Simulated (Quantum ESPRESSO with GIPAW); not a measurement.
# Reading a static ¹⁵N powder pattern: GaC₃NH₁₂

GaC₃NH₁₂, trigonal, space group R3m (No. 160). The magnetic shielding tensors come from a GIPAW calculation (PBE, Quantum ESPRESSO), after the atoms had been relaxed in the given cell. The plot shows what the N site would give in a powder that doesn't spin, from the shielding tensor alone; couplings to other nuclei are left out, and 0.30 ppm of broadening is added. No reference line is used, so all values count from the isotropic shift.

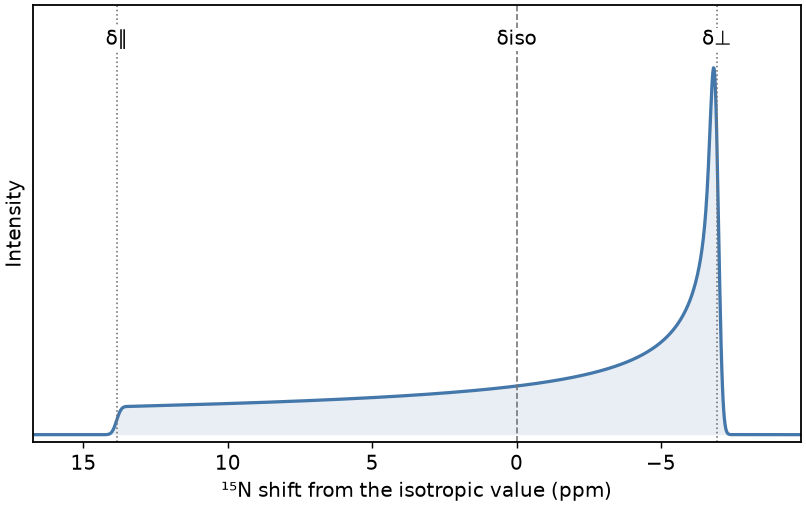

Each N atom has three C and one Ga at 1.48 to 2.11 Å. Two of the three principal shifts coincide, so the pattern has one high edge at δ⊥ = −6.9 ppm, where the field lies across the unique axis, and runs out at δ∥ = 13.9 ppm, where it lies along it. Far more crystallites have the axis across the field than along it, which is why the edge at δ⊥ is the high one. The span is 20.8 ppm. Fast spinning at the magic angle would gather all this into one line at zero, the mean of the three.

Wall times in the study that this comes from, which may hold more runs than are used here (PBE, GaH12C3N, 17 atoms, k-mesh 4×4×4, cutoff 70 Ry), all on 4 MPI ranks of Arm Neoverse V1, shared host:

| program | run | wall time |
| --- | --- | --- |
| Quantum ESPRESSO's pw.x | SCF | 42 s |
| Quantum ESPRESSO's gipaw.x | NMR shieldings | 7.6 min |

Each time is that of one step. Some steps read the files of earlier runs, which need not all be listed here.

[This study's Quantum ESPRESSO runs used a patched development version (8.0dev).]
